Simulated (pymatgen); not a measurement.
# V₂CuO₆ in two crystal structures

V₂CuO₆ is shown here in two structures: triclinic P1̄ with a = 3.654 Å, b = 4.968 Å, c = 6.796 Å, α = 76.7°, β = 85.4° and γ = 74.0°, and monoclinic C2/m with a = 9.190 Å, b = 3.518 Å, c = 6.435 Å and β = 110.6°; both cells were computed by DFT. Both patterns are computed, not measured: kinematic X-ray intensities for Cu Kα radiation (1.5418 Å) from 2° to 35°, with B factors of 0.6 to 0.9 Å² and neutral spherical atoms. Lines under 0.5 % of the strongest are left out.

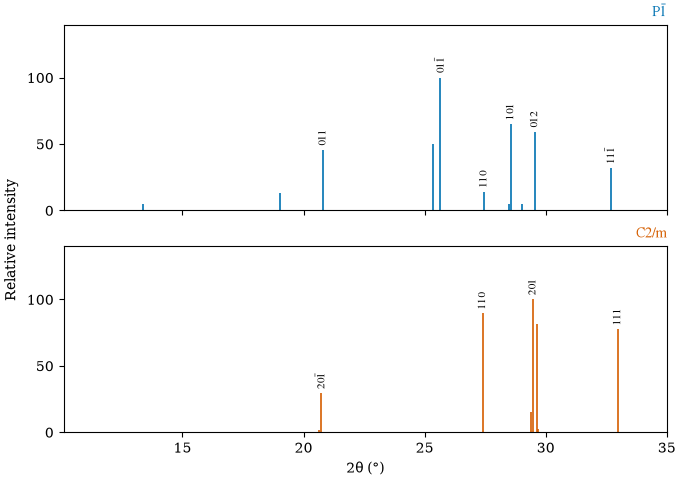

A line at 25.65° (100 %) points to P1̄: C2/m has none within 0.6° of it. The P1̄ form takes 12.8 Å³ an atom, the C2/m form 10.8 Å³. The simulation doesn't tell which of the two is stable.

What the underlying runs cost (pymatgen, X-ray powder pattern, V2CuO6): 2 runs, 2.2 s each, on 1 thread of Arm Neoverse N1, shared host.
